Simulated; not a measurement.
# MgTl: vibrational heat capacity

MgTl, cubic, space group Pm3̄m (No. 221), with a = 3.623 Å. The phonons behind the curve were computed with PBEsol from force constants that density-functional perturbation theory gave on 4 × 4 × 4 wavevectors (a plane-wave cutoff of 420 eV and 12 × 12 × 12 k-points), at the computed lattice constants.

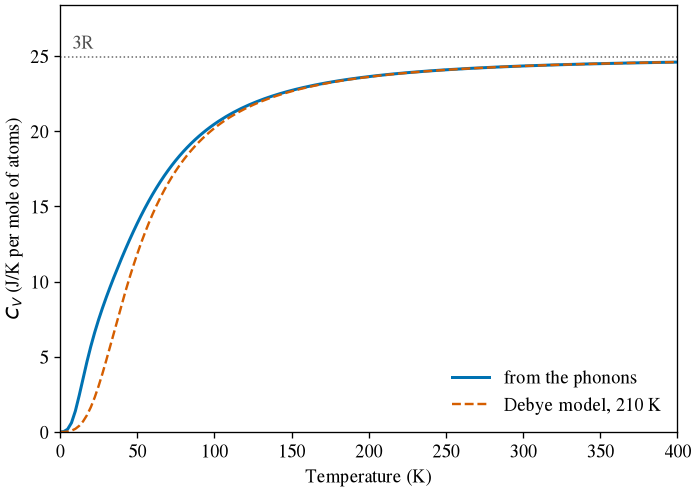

At 300 K the heat capacity is 24.3 J/K per mole of atoms, 98 % of the classical 3R = 24.9. It passes half of the classical value at 44 K. The highest phonon frequency is 175 cm⁻¹, which corresponds to 252 K: far below that temperature the stiffest modes are hardly excited. The dashed line is a Debye model with 210 K, taken from the second moment of the spectrum. It departs most near 25 K, where it is 4.4 J/K lower than the sum over the computed modes. The calculation is harmonic and at constant volume, so a measured heat capacity at constant pressure lies somewhat higher at high temperature.

Run time: 5.3 min on 4 threads of Arm Neoverse V1, shared host (DFPT phonons, PBEsol, MgTl, 2 atoms, k-mesh 12×12×12, cutoff 420 eV, q-mesh 4×4×4).
